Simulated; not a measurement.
## Si (Fd-3m, 2 atoms in the cell): heat capacity C_V against temperature, fitted and tested on a withheld row

The database entry behind the starting cell differs from later determinations by our own check (about 0.1 % short), so it need not match the best structure at ambient conditions.

System: Si (Fd-3m, 2 atoms in the cell), 2 Si in the cell. Cell as run: a = 3.868, b = 3.868, c = 3.868 Å, angles 60.0, 60.0, 60.0°, 2 atoms. From the study “Si (Fd-3m, 2 atoms in the cell): phonons and vibrational spectra”.

Method: DFT PBE, scalar-relativistic, plane waves, PAW. Settings shared by all rows: cutoff 420 eV, 12×12×12 k-mesh, 4×4×4 q-mesh, fixed occupations. These are harmonic frequencies at zero temperature: anharmonic shifts, linewidths and thermal expansion are left out.

Harmonic thermodynamic functions per atom, from the density of states. Interpolated from a 4×4×4 q mesh.

Results; the value marked ? is withheld:

```
temperature (K)  heat capacity C_V (J/mol-atom/K)
              0                              0.00
             50                              2.46
            100                              7.71
            200                             16.00
            300                             20.05
            400                             21.96
            500                             22.95
            600                                 ?
            700                             23.89
            800                             24.13
            900                             24.30
           1000                             24.42
```

Q: Choose a law, fit it, and give the withheld heat capacity C_V (temperature = 600 K).

**Law.** At high temperature the harmonic heat capacity approaches 3R as C_V = 3R (1 − Θ²/20T² + b/T⁴), a parabola in 1/T², with Θ the second-moment Debye temperature. Only rows above 0.85 × 3R are used. In symbols, C_V = c0 + c1 w + c2 w², w = 10⁴/T², with heat capacity C_V in J/mol-atom/K.

**Fit.** Least squares on 6 rows gives c0 = 24.9486, c1 = -53.8164 and c2 = 96.0126.

```
temperature (K)         w  computed     fit  computed − fit
            400    0.0625     21.96  21.960           0.000
            500      0.04     22.95  22.950           0.000
            700  0.020408     23.89  23.890           0.000
            800  0.015625     24.13  24.131          -0.001
            900  0.012346     24.30  24.299           0.001
           1000      0.01     24.42  24.420           0.000
```

The intercept, 24.95, stands against 3R = 24.94 J/(mol K). From the linear term, Θ = √(−20 × 10⁴ c1 / c0) = 657 K.

**Prediction.** At temperature = 600 K, w = 0.027778, so the law predicts 23.528 J/mol-atom/K. The computed value is 23.53 J/mol-atom/K, within one unit of its last digit of the prediction. The row lies between fitted rows, so this is an interpolation. The miss is of the size of the rounding of the printed values.

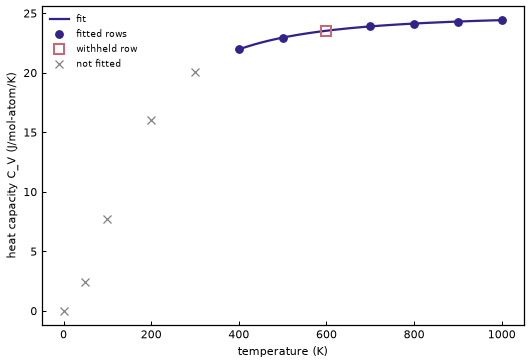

The rows, the fitted law and the withheld row.

Measured cost: 51 s on 4 threads of Arm Neoverse V1, shared host (DFPT phonons, PBE, Si, 2 atoms, k-mesh 12×12×12, cutoff 420 eV, q-mesh 4×4×4).

[Logs are printed without paths, hosts, clocks, repeated set-up lines and the standing remarks that a program may print on its own settings, such as how far it seeks lower states.]

[Hosts, paths, dates, database ids (printed as entryN), source tags and the programs' standing remarks are cut or masked in the printed files.]
